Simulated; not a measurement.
# CdS: from ε₂ to the dielectric constant ε∞

Greenockite (CdS), space group P6₃mc (No. 186), a = 4.150 Å and c = 6.737 Å. The program computed the response with PBE, from independent transitions between the bands, on a mesh of 9 × 9 × 5 k-points with the bands interpolated in between, with Gaussian lines of 0.17 eV full width. The field points along the optic axis.

All transitions between bands add to the electrons' share of the dielectric constant, ε∞, each weighted by the inverse of its energy.

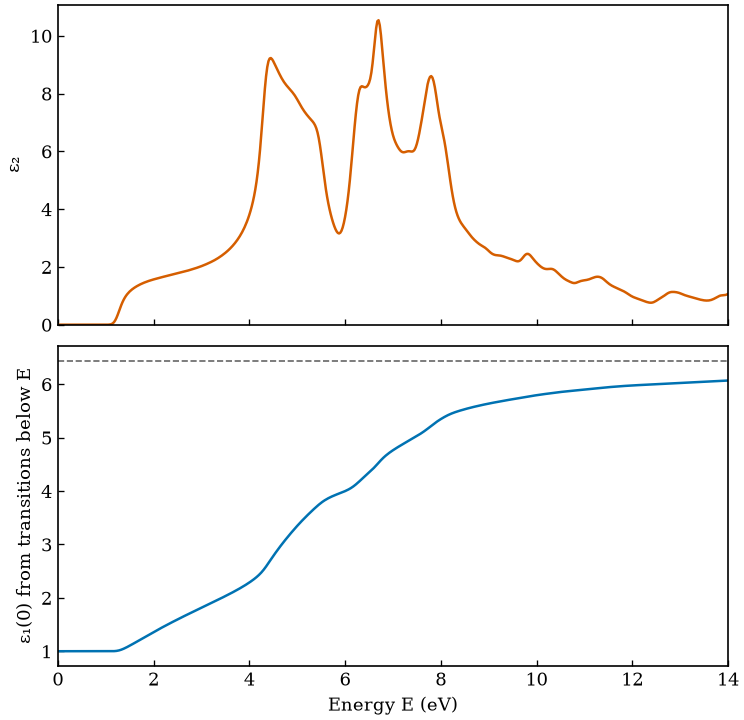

The lower curve adds up the transitions by ε₁(0) = 1 + (2/π) ∫ ε₂(E)/E dE, from zero to the energy on the axis. The dashed line marks where the run's own curve of ε₁ starts, 6.44. Half of what exceeds 1 is reached at 5.4 eV; transitions above 8 eV add 1.10. The integral ends at 6.07, so a small part comes from transitions beyond the plot. Weighted with E instead of 1/E, the same integral counts electrons: up to 14 eV it comes to 6.9 electrons for each CdS.

Local fields, left out here, as a rule lower ε∞. Excitons are missing, so measured absorption is stronger near its onset. PBE as a rule gives too small a gap, and with it too large a dielectric constant.

Cost of the run (SCF, optical response and bands, PBE, CdS, 4 atoms, k-mesh 6×6×4, cutoff 420 eV, dense mesh 9×9×5): 84 s of wall time on 4 threads of AMD EPYC (Zen 3), shared host.
